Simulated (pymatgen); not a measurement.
# Al₂O₃: X-ray and neutron lines compared

Corundum (Al₂O₃) (space group R3̄c, No. 167), with a = 4.761 Å and c = 12.996 Å. The two patterns below are simulations from the same structure, for Cu Kα radiation (1.5418 Å) and neutrons of 1.622 Å (without magnetic scattering). The axis d doesn’t depend on the wavelength, so lines of the same planes stand at the same place.

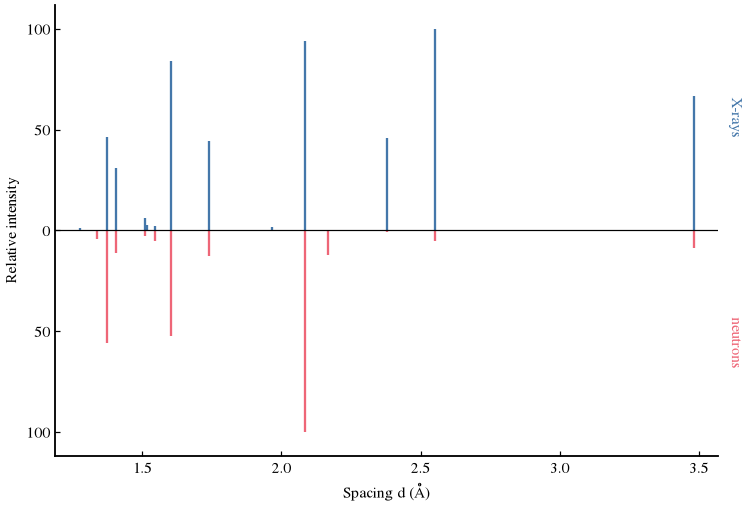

In the range that both cover, (104) (d = 2.552 Å) is the strongest line with X-rays and (113) (d = 2.086 Å) with neutrons. (104) goes from 100 % with X-rays to 6 % with neutrons. X-rays scatter from electrons, so Al with 13 of them outweighs O with 8, and the atoms' scattering falls off towards small d. Neutrons scatter from nuclei, without such a fall-off, and with scattering lengths that have nothing to do with the number of electrons: 3.4 fm for Al and 5.8 fm for O. The X-ray pattern was computed with B factors of 1.8 to 2.1 Å², the neutron pattern with B factors of 0.4 to 0.5 Å². Both patterns are scaled to their strongest line in the range shown; lines under about 1 % are missing.

Measured cost of the runs behind these results (pymatgen, Al2O3), all on 1 thread of Arm Neoverse V2, shared host:

| run | wall time |
| --- | --- |
| X-ray powder pattern | 1.3 s |
| neutron powder pattern | 1.3 s |
